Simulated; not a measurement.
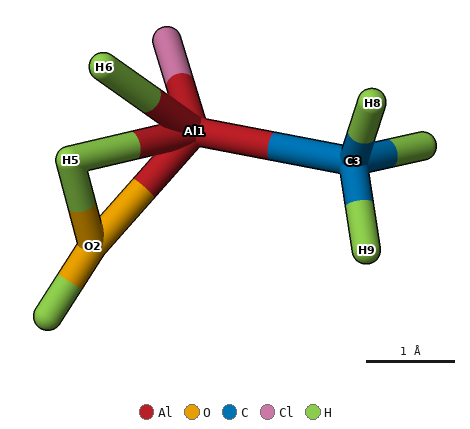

*The structure as given in the input (stick view, seen at a tilt; atoms are numbered from 1 in the order of the input). Sticks mark near contacts.*

Bond lengths as drawn: Al–C 1.99 Å, Al–Cl 2.04 Å, Al–H 1.73 to 1.75 Å, Al–O 1.77 Å, C–H 1.09 Å and H–O 0.96 to 1.24 Å.

# Geometry relaxation of CH$_{6}$AlClO

The run: geometry relaxation of CH$_{6}$AlClO. Method and program: RKS PBE0-D4/def2-SVP.

The input holds or restrains some coordinates. Forces given for the steps count only the free coordinates. Figures and captions count atoms from 1; the log counts them from 0 in places.

Input file:
```yaml
crystal:
  periodic: [false, false, false]
  atoms:
    - {symbol: Al, position_ang: [0.286500, -0.079800, 0.540100]}
    - {symbol: O, position_ang: [1.338000, 1.084400, -0.271400]}
    - {symbol: C, position_ang: [-1.028600, -0.993300, -0.634300]}
    - {symbol: Cl, position_ang: [1.229100, -1.016000, 2.092400]}
    - {symbol: H, position_ang: [0.506200, 1.638200, 0.467900]}
    - {symbol: H, position_ang: [-0.378400, 1.407000, 1.193800]}
    - {symbol: H, position_ang: [2.017500, 1.524000, -0.780000]}
    - {symbol: H, position_ang: [-2.051600, -0.708700, -0.370800]}
    - {symbol: H, position_ang: [-0.925300, -0.773200, -1.700200]}
    - {symbol: H, position_ang: [-0.993600, -2.082800, -0.537500]}
basis:
  gaussian: {orbitals: def2-SVP}
hamiltonian: {xc: pbe0, dispersion: d4}
relax: {f_tol: 0.04, max_steps: 150, escape_saddle: false, constraints: [{distance: [0, 5]}, {distance: [1, 4]}, {distance: [0, 1]}, {distance: [4, 5]}]}
```

Run on 4 threads of Arm Neoverse V1, 23 GiB of memory available, shared host.

Run as:
```bash
dft run in.yaml --threads 4 --pin off --events-out ev --progress --plain --max-ram 9574MiB
```

The program's output:
```
Functional definition: PBE0
  name "PBE0"
  cite "Adamo & Barone, J. Chem. Phys. 110, 6158 (1999) doi:10.1063/1.478522"
  cite "Perdew, Burke & Ernzerhof, Phys. Rev. Lett. 77, 3865 (1996) doi:10.1103/PhysRevLett.77.3865"
  parent pbe
  parameter a = 0.25
  parameter kappa = 0.804
  parameter beta = 0.06672455060314922
  exchange = (1 - a)*pbe_x(kappa = kappa, mu = beta*pi^2/3) + a*exact_x
  correlation = pbe_c(beta = beta)
972 factors; integrals over basis functions are off by at most 3.9e-4 eV
mean field evaluation 1: about -22276.5285 eV, gradient 6.0e1 eV
mean field evaluation 2: about -22270.7214 eV, gradient 7.9e1 eV
mean field evaluation 4: about -22284.0247 eV, gradient 3.1e0 eV
mean field evaluation 8: about -22284.0602 eV, gradient 1.2e-1 eV
mean field evaluation 16: about -22284.0602 eV, gradient 2.9e-5 eV
mean field -22284.06021691 eV, -818.9241082928 hartree, gradient 2.9e-5 eV, S^2 0.000000; 0 other end points of the search recorded, 0 dependent functions left out
the calculation of the forces begins
reference -22284.06024550 eV, -818.9241093435 hartree; 25, 25 occupied and 69, 69 virtual orbitals, 972 factors
relax step   1: F+E_penalty+E_count = -22284.21544369 eV  Δ(F+E_penalty+E_count) = +0.000e0 eV  max|allowed force component| = 1.449e0 eV/Å  Δτ_max = 0.0000 Å  (25 SCF iters, accepted)
  distance Al 0 - H 5 held at 1.754990 Å   reaction = -2.1604e-1 eV/Å
  distance O 1 - H 4 held at 1.243041 Å   reaction = +6.0005e-1 eV/Å
  distance Al 0 - O 1 held at 1.766224 Å   reaction = -9.4640e-1 eV/Å
  distance H 4 - H 5 held at 1.167434 Å   reaction = +9.1528e-1 eV/Å
these checks for a lower state are left out or cut short: starts, cluster_reference, orbital_swaps, neighbouring_geometries, increment
972 factors; integrals over basis functions are off by at most 4.1e-4 eV
mean field -22284.19316188 eV, -818.9289939305 hartree, gradient 8.7e-6 eV, S^2 0.000000; 0 other end points of the search recorded, 0 dependent functions left out
[... from here on the field's lines of each further geometry are left out, up to the last ...]
relax step   2: F+E_penalty+E_count = -22284.34729280 eV  Δ(F+E_penalty+E_count) = -1.318e-1 eV  max|allowed force component| = 2.323e-1 eV/Å  Δτ_max = 0.0918 Å  (29 SCF iters, accepted)
relax step   3: F+E_penalty+E_count = -22284.35811946 eV  Δ(F+E_penalty+E_count) = -1.083e-2 eV  max|allowed force component| = 2.046e-1 eV/Å  Δτ_max = 0.0455 Å  (28 SCF iters, accepted)
relax step   4: F+E_penalty+E_count = -22284.36605007 eV  Δ(F+E_penalty+E_count) = -7.931e-3 eV  max|allowed force component| = 2.536e-1 eV/Å  Δτ_max = 0.0441 Å  (27 SCF iters, accepted)
relax step   5: F+E_penalty+E_count = -22284.39792503 eV  Δ(F+E_penalty+E_count) = -3.187e-2 eV  max|allowed force component| = 3.028e-1 eV/Å  Δτ_max = 0.2000 Å  (28 SCF iters, accepted)
relax step   6: F+E_penalty+E_count = -22284.43512960 eV  Δ(F+E_penalty+E_count) = -3.720e-2 eV  max|allowed force component| = 1.967e-1 eV/Å  Δτ_max = 0.1889 Å  (28 SCF iters, accepted)
relax step   7: F+E_penalty+E_count = -22284.38599350 eV  Δ(F+E_penalty+E_count) = +4.914e-2 eV  max|allowed force component| = 2.181e0 eV/Å  Δτ_max = 0.1967 Å  (28 SCF iters, rejected (line search))
relax step   8: F+E_penalty+E_count = -22284.44749615 eV  Δ(F+E_penalty+E_count) = -1.237e-2 eV  max|allowed force component| = 1.085e-1 eV/Å  Δτ_max = 0.0983 Å  (28 SCF iters, accepted)
relax step   9: F+E_penalty+E_count = -22284.45324777 eV  Δ(F+E_penalty+E_count) = -5.752e-3 eV  max|allowed force component| = 3.118e-2 eV/Å  Δτ_max = 0.0666 Å  (27 SCF iters, accepted)
relax step  10: F+E_penalty+E_count = -22284.45412177 eV  Δ(F+E_penalty+E_count) = -8.740e-4 eV  max|allowed force component| = 2.374e-1 eV/Å  Δτ_max = 0.0814 Å  (27 SCF iters, accepted)
relax step  11: F+E_penalty+E_count = -22284.45537658 eV  Δ(F+E_penalty+E_count) = -1.255e-3 eV  max|allowed force component| = 1.314e-1 eV/Å  Δτ_max = 0.0247 Å  (29 SCF iters, accepted)
relax step  12: F+E_penalty+E_count = -22284.45721303 eV  Δ(F+E_penalty+E_count) = -1.836e-3 eV  max|allowed force component| = 2.486e-2 eV/Å  Δτ_max = 0.0271 Å  (28 SCF iters, accepted)
relax step  13: F+E_penalty+E_count = -22284.45854011 eV  Δ(F+E_penalty+E_count) = -1.327e-3 eV  max|allowed force component| = 7.392e-2 eV/Å  Δτ_max = 0.0678 Å  (28 SCF iters, accepted)
relax step  14: F+E_penalty+E_count = -22284.45933503 eV  Δ(F+E_penalty+E_count) = -7.949e-4 eV  max|allowed force component| = 8.480e-2 eV/Å  Δτ_max = 0.0437 Å  (27 SCF iters, accepted)
relax step  15: F+E_penalty+E_count = -22284.46017685 eV  Δ(F+E_penalty+E_count) = -8.418e-4 eV  max|allowed force component| = 7.871e-2 eV/Å  Δτ_max = 0.0424 Å  (28 SCF iters, accepted)
relax step  16: F+E_penalty+E_count = -22284.46081142 eV  Δ(F+E_penalty+E_count) = -6.346e-4 eV  max|allowed force component| = 4.842e-2 eV/Å  Δτ_max = 0.0355 Å  (27 SCF iters, accepted)
the calculation of the forces begins
reference -22284.30546888 eV, -818.9331211366 hartree; 25, 25 occupied and 69, 69 virtual orbitals, 972 factors
relax step  17: F+E_penalty+E_count = -22284.46110497 eV  Δ(F+E_penalty+E_count) = -2.935e-4 eV  max|allowed force component| = 3.181e-2 eV/Å  Δτ_max = 0.0459 Å  (27 SCF iters, accepted)
```

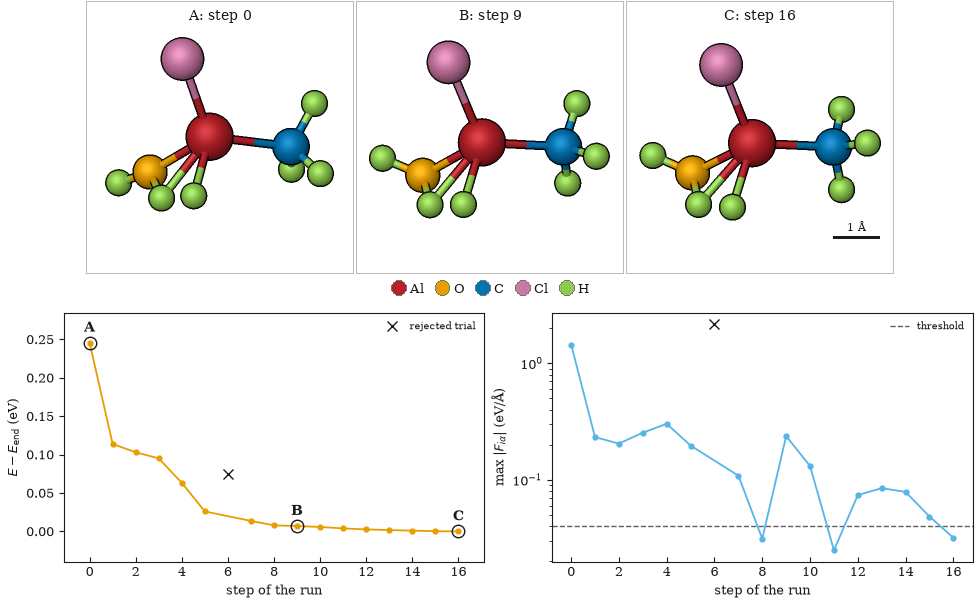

*Frames of the restrained relaxation (ball-and-stick view, seen at a tilt) above the curves, on which the letters mark them (the first geometry is step 0 here and step 1 in the log).*

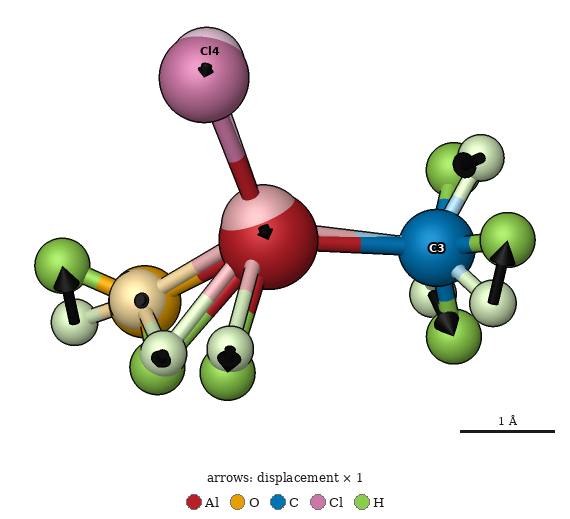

*Start (faint) and end (solid) with the displacements as black arrows, at true length (ball-and-stick view, seen at a tilt). The two geometries are laid on each other by the best rigid fit.*

The largest move after the best rigid fit is that of H8, 0.72 Å. Largest moves by element: H 0.72 Å, Al 0.16 Å, O 0.15 Å, Cl 0.15 Å, C 0.06 Å. Distances before and after: Al1–Cl4 2.043 → 2.129 Å, Al1–H5 1.733 → 1.801 Å, Al1–C3 1.986 → 1.936 Å, C3–H10 1.094 → 1.104 Å. Among the angles that change: Al1–O2–H7 166.1° → 126.5°, H5–O2–H7 126.0° → 114.7°, C3–Al1–H5 121.0° → 125.9°. The energy falls by 0.246 eV in 16 geometry steps. The largest force component goes from 1.4 to 0.032 eV/Å. The line search rejected the trial step at point 6 (counted from 0) and went back. (Atoms are counted from 1 in the order of the input.)

```
  distance Al 0 - H 5 held at 1.754990 Å   reaction = -1.2678e-1 eV/Å
  distance O 1 - H 4 held at 1.243041 Å   reaction = +6.5327e-1 eV/Å
  distance Al 0 - O 1 held at 1.766224 Å   reaction = -1.7635e0 eV/Å
  distance H 4 - H 5 held at 1.167434 Å   reaction = +6.6632e-1 eV/Å
972 factors; integrals over basis functions are off by at most 4.7e-4 eV
mean field -22284.30544053 eV, -818.9331200949 hartree, gradient 7.4e-6 eV, S^2 0.000000; 1 other end points of the search recorded, 0 dependent functions left out
the calculation of the forces begins
reference -22284.30546888 eV, -818.9331211366 hartree; 25, 25 occupied and 69, 69 virtual orbitals, 972 factors
Total energy: -22284.46113331 eV, -818.9388416990 hartree
Atom 0 at     0.191671     0.001701     0.439153 Å, force    -1.100506    -1.134964     0.828136 eV/Å
Atom 1 at     1.337608     1.035832    -0.419304 Å, force     0.759949     1.408567    -0.495333 eV/Å
Atom 2 at    -1.088183    -1.004441    -0.608325 Å, force    -0.010601    -0.031811    -0.006788 eV/Å
Atom 3 at     1.158166    -0.871193     2.123666 Å, force     0.000789    -0.004374    -0.010537 eV/Å
Atom 4 at     0.570580     1.751641     0.247356 Å, force    -0.150250    -0.472678     0.008993 eV/Å
Atom 5 at    -0.386213     1.594178     0.897474 Å, force     0.504224     0.217016    -0.334627 eV/Å
Atom 6 at     2.274364     1.148746    -0.214868 Å, force    -0.021858    -0.008120     0.001288 eV/Å
Atom 7 at    -1.955697    -1.304681     0.003525 Å, force     0.027982     0.008077    -0.018664 eV/Å
Atom 8 at    -1.467225    -0.421934    -1.464306 Å, force     0.009010    -0.011939     0.018864 eV/Å
Atom 9 at    -0.635270    -1.930049    -1.004371 Å, force    -0.018739     0.030227     0.008668 eV/Å
Dipole moment:     0.252064     0.352139    -0.348127 e Å
```

Trajectory as extended XYZ (Å, eV, eV/Å), 10 of the 17 frames kept, from step=1 to step=17:
```
10
Properties=species:S:1:pos:R:3:forces:R:3 step=1 energy=-22284.21544
Al    0.2865   -0.0798    0.5401   -1.6466  -1.0248  -1.0946
O     1.3380    1.0844   -0.2714   -0.1002   0.9772   0.0792
C    -1.0286   -0.9933   -0.6343    0.3836   0.1129   0.4799
Cl    1.2291   -1.0160    2.0924    0.6437  -0.7520   1.0740
H     0.5062    1.6382    0.4679   -0.1871   0.4382   0.1824
H    -0.3784    1.4070    1.1938    0.8235   0.2246  -0.7151
H     2.0175    1.5240   -0.7800    0.0727  -0.0421   0.0037
H    -2.0516   -0.7087   -0.3708   -0.2868   0.1650   0.1767
H    -0.9253   -0.7732   -1.7002    0.2010   0.1893  -0.2689
H    -0.9936   -2.0828   -0.5375    0.0962  -0.2883   0.0828
10
Properties=species:S:1:pos:R:3:forces:R:3 step=3 energy=-22284.35812
Al    0.2457   -0.0747    0.5021   -0.5970  -1.0088   0.5394
O     1.3136    1.1018   -0.2691    0.1180   1.5021  -0.1656
C    -1.0366   -1.0115   -0.6180   -0.0035   0.0153   0.0056
Cl    1.2259   -1.1080    2.0831   -0.0155   0.0143  -0.0295
H     0.5052    1.7362    0.4303   -0.0265  -0.6367   0.0975
H    -0.3703    1.4385    1.1429    0.4925   0.3084  -0.4754
H     2.0518    1.5008   -0.7340    0.0303  -0.2046   0.0325
H    -2.0641   -0.7367   -0.3225    0.0125  -0.0218  -0.0230
H    -0.9180   -0.7391   -1.6803   -0.0229  -0.0091   0.0162
H    -0.9533   -2.1075   -0.5345    0.0121   0.0410   0.0023
10
Properties=species:S:1:pos:R:3:forces:R:3 step=5 energy=-22284.39793
Al    0.2489   -0.0490    0.4729   -0.9890  -0.9406   0.4230
O     1.2537    1.1604   -0.3315    0.2369   1.0489  -0.3320
C    -1.0506   -1.0032   -0.6190    0.0450  -0.0568   0.0107
Cl    1.2561   -1.0421    2.0490    0.1019  -0.0669   0.0557
H     0.5031    1.7738    0.4467   -0.2229  -0.5560   0.1273
H    -0.3943    1.4503    1.1197    0.6215   0.4337  -0.4378
H     2.1595    1.3280   -0.6009    0.1354   0.1237   0.1017
H    -2.0858   -0.8349   -0.2787    0.0285   0.0227   0.0911
H    -1.0173   -0.6938   -1.6759    0.0601   0.0312  -0.0176
H    -0.8736   -2.0896   -0.5823   -0.0175  -0.0400  -0.0220
10
Properties=species:S:1:pos:R:3:forces:R:3 step=6 energy=-22284.43513
Al    0.2068   -0.0198    0.4490   -0.8191  -1.2127   0.6794
O     1.2575    1.1372   -0.3737    0.2655   1.3540  -0.4168
C    -1.0708   -1.0166   -0.6203    0.0354   0.0666   0.1087
Cl    1.2866   -1.0097    1.9948   -0.0056   0.0170   0.0171
H     0.5180    1.7720    0.3978   -0.0961  -0.5308  -0.0077
H    -0.3966    1.5056    1.0727    0.5131   0.2805  -0.3820
H     2.2050    1.2850   -0.4226    0.1636   0.0421   0.0990
H    -2.0871   -0.9154   -0.2046   -0.0126  -0.0020  -0.0401
H    -1.0891   -0.6470   -1.6575   -0.0523  -0.0137  -0.0295
H    -0.8306   -2.0914   -0.6357    0.0080  -0.0010  -0.0281
10
Properties=species:S:1:pos:R:3:forces:R:3 step=8 energy=-22284.44750
Al    0.2180   -0.0265    0.4299   -0.9355  -1.1496   0.8575
O     1.2643    1.1252   -0.4058    0.7029   1.4817  -0.4232
C    -1.0788   -1.0147   -0.6142   -0.0602  -0.0137  -0.1085
Cl    1.3013   -0.9668    2.0056   -0.0037  -0.0028  -0.0346
H     0.5271    1.7599    0.3681   -0.1891  -0.5666  -0.0600
H    -0.3913    1.5017    1.0409    0.4846   0.2921  -0.3280
H     2.2149    1.2745   -0.3254   -0.0638  -0.0403   0.0284
H    -2.0895   -0.9544   -0.1740    0.0685  -0.0022   0.0202
H    -1.1500   -0.6153   -1.6414    0.0051  -0.0274   0.0541
H    -0.8162   -2.0836   -0.6836   -0.0090   0.0288  -0.0056
10
Properties=species:S:1:pos:R:3:forces:R:3 step=10 energy=-22284.45412
Al    0.2132   -0.0158    0.4263   -1.0627  -1.2541   0.8024
O     1.2969    1.0895   -0.4242    0.9035   1.5065  -0.4375
C    -1.0862   -1.0090   -0.6153   -0.0457  -0.0093   0.0144
Cl    1.2954   -0.9280    2.0163   -0.0122  -0.0128   0.0142
H     0.5206    1.7484    0.2888   -0.0753  -0.4548   0.0304
H    -0.3959    1.5343    0.9795    0.4572   0.2408  -0.3658
H     2.2316    1.2223   -0.2007   -0.2374  -0.0319  -0.0660
H    -2.0568   -1.0579   -0.0872    0.1008  -0.0049  -0.0602
H    -1.2646   -0.5351   -1.5975    0.0081  -0.0599   0.0870
H    -0.7544   -2.0486   -0.7860   -0.0364   0.0804  -0.0189
10
Properties=species:S:1:pos:R:3:forces:R:3 step=12 energy=-22284.45721
Al    0.2135   -0.0123    0.4281   -1.0759  -1.2483   0.8033
O     1.3043    1.0861   -0.4223    0.7045   1.4377  -0.4632
C    -1.0821   -1.0093   -0.6117   -0.0006  -0.0110  -0.0196
Cl    1.2626   -0.9231    2.0413   -0.0003   0.0042  -0.0003
H     0.5327    1.7518    0.2894   -0.1237  -0.4587   0.0039
H    -0.3989    1.5435    0.9616    0.4897   0.2420  -0.3423
H     2.2393    1.2107   -0.2162   -0.0065   0.0077  -0.0086
H    -2.0361   -1.0986   -0.0661    0.0061  -0.0053   0.0063
H    -1.2978   -0.5153   -1.5731   -0.0058   0.0146   0.0056
H    -0.7377   -2.0336   -0.8311    0.0125   0.0171   0.0149
10
Properties=species:S:1:pos:R:3:forces:R:3 step=13 energy=-22284.45854
Al    0.2083   -0.0087    0.4265   -1.0743  -1.2100   0.8318
O     1.3166    1.0737   -0.4219    0.6563   1.4053  -0.4968
C    -1.0838   -1.0082   -0.6128   -0.0478  -0.0310  -0.0333
Cl    1.2314   -0.9070    2.0639   -0.0006  -0.0011  -0.0100
H     0.5419    1.7516    0.2748   -0.1223  -0.4539   0.0282
H    -0.3950    1.5561    0.9434    0.4890   0.2399  -0.3568
H     2.2498    1.1919   -0.2097    0.0479   0.0196   0.0075
H    -2.0151   -1.1559   -0.0365    0.0687  -0.0008  -0.0473
H    -1.3502   -0.4832   -1.5471    0.0123  -0.0419   0.0654
H    -0.7040   -2.0104   -0.8806   -0.0292   0.0739   0.0114
10
Properties=species:S:1:pos:R:3:forces:R:3 step=15 energy=-22284.46018
Al    0.1991   -0.0022    0.4320   -1.0746  -1.1706   0.8324
O     1.3293    1.0556   -0.4184    0.7012   1.4106  -0.4978
C    -1.0858   -1.0064   -0.6102   -0.0699  -0.0493  -0.0337
Cl    1.1941   -0.8918    2.0918   -0.0043   0.0025  -0.0099
H     0.5571    1.7539    0.2607   -0.1319  -0.4716   0.0147
H    -0.3925    1.5774    0.9165    0.4968   0.2268  -0.3389
H     2.2645    1.1700   -0.2104    0.0139   0.0053   0.0065
H    -1.9867   -1.2331   -0.0114    0.0787   0.0149  -0.0532
H    -1.4123   -0.4504   -1.5067    0.0207  -0.0415   0.0620
H    -0.6670   -1.9730   -0.9439   -0.0306   0.0730   0.0179
10
Properties=species:S:1:pos:R:3:forces:R:3 step=17 energy=-22284.46110
Al    0.1917    0.0017    0.4392   -1.1005  -1.1350   0.8281
O     1.3376    1.0358   -0.4193    0.7599   1.4086  -0.4953
C    -1.0882   -1.0044   -0.6083   -0.0106  -0.0318  -0.0068
Cl    1.1582   -0.8712    2.1237    0.0008  -0.0044  -0.0105
H     0.5706    1.7516    0.2474   -0.1502  -0.4727   0.0090
H    -0.3862    1.5942    0.8975    0.5042   0.2170  -0.3346
H     2.2744    1.1487   -0.2149   -0.0219  -0.0081   0.0013
H    -1.9557   -1.3047    0.0035    0.0280   0.0081  -0.0187
H    -1.4672   -0.4219   -1.4643    0.0090  -0.0119   0.0189
H    -0.6353   -1.9300   -1.0044   -0.0187   0.0302   0.0087
```

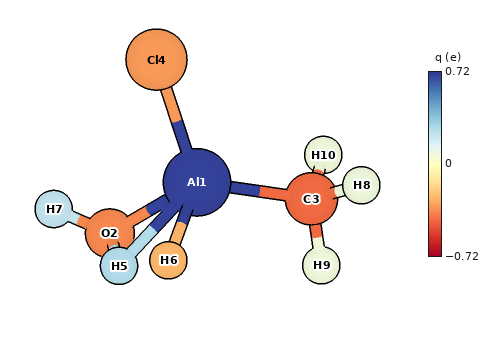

*Mulliken charges, as the colour of each atom (ball-and-stick view, seen at a tilt; atoms are numbered from 1 in the order of the input).*

By element: Al +0.69, O −0.37, C −0.44, Cl −0.33 and H −0.25 to +0.26 e.

Results in brief:

```csv
quantity,value
outcome,converged under the restraints of the input
total energy,−22284.4611 eV
mean-field energy,−22284.3055 eV
dispersion energy,−0.1557 eV
SCF solution under orbital rotations,stable
"largest force (length of the vector) at the end, held atoms and coordinates included",1.785 eV/Å
dipole moment,2.67 D
wall time,24 s (CPU time 81 s)
peak memory,0.17 GiB
```
